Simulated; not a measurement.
# Relaxation around In on the Zn site in ZnO

In on the Zn site in ZnO, a crystal with space group P6₃mc: charge state −1, in a supercell of 72 atoms whose total spin moment was set to 2 μB. The atoms were relaxed with r²SCAN.

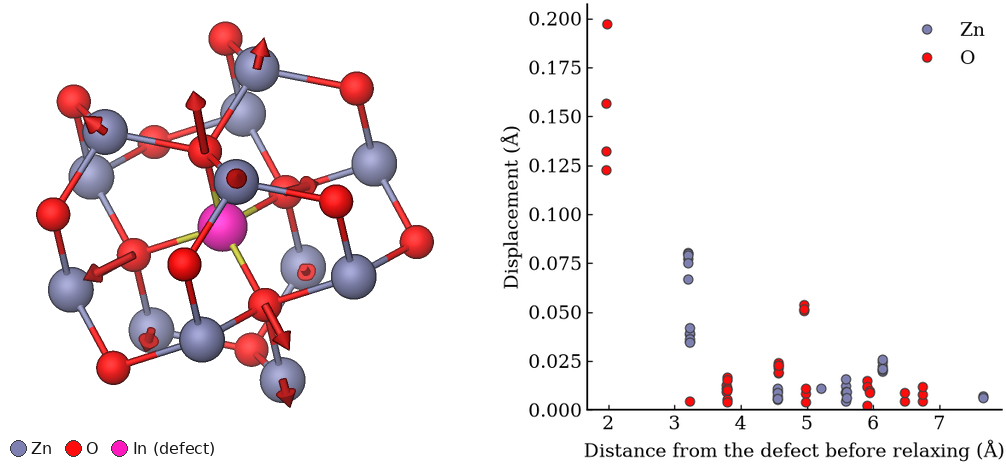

Left: the surroundings of the defect before relaxing, with arrows 8 times as long as the displacements. Right: how far each other atom moves.

The nearest neighbours of the In atom are four O. Their distance from it grows from 1.97 to 2.12 Å on average. The largest displacement of another atom is 0.20 Å; beyond 4.9 Å, half the shortest distance between a defect and its periodic image, no atom moves by more than 0.06 Å.

The run (relaxation of atoms, r2SCAN, spin-polarised, Zn35InO36, 72 atoms, charge -1, k-mesh 1×1×1, cutoff 500 eV) took 6.5 min on 4 threads of Arm Neoverse V2, shared host.
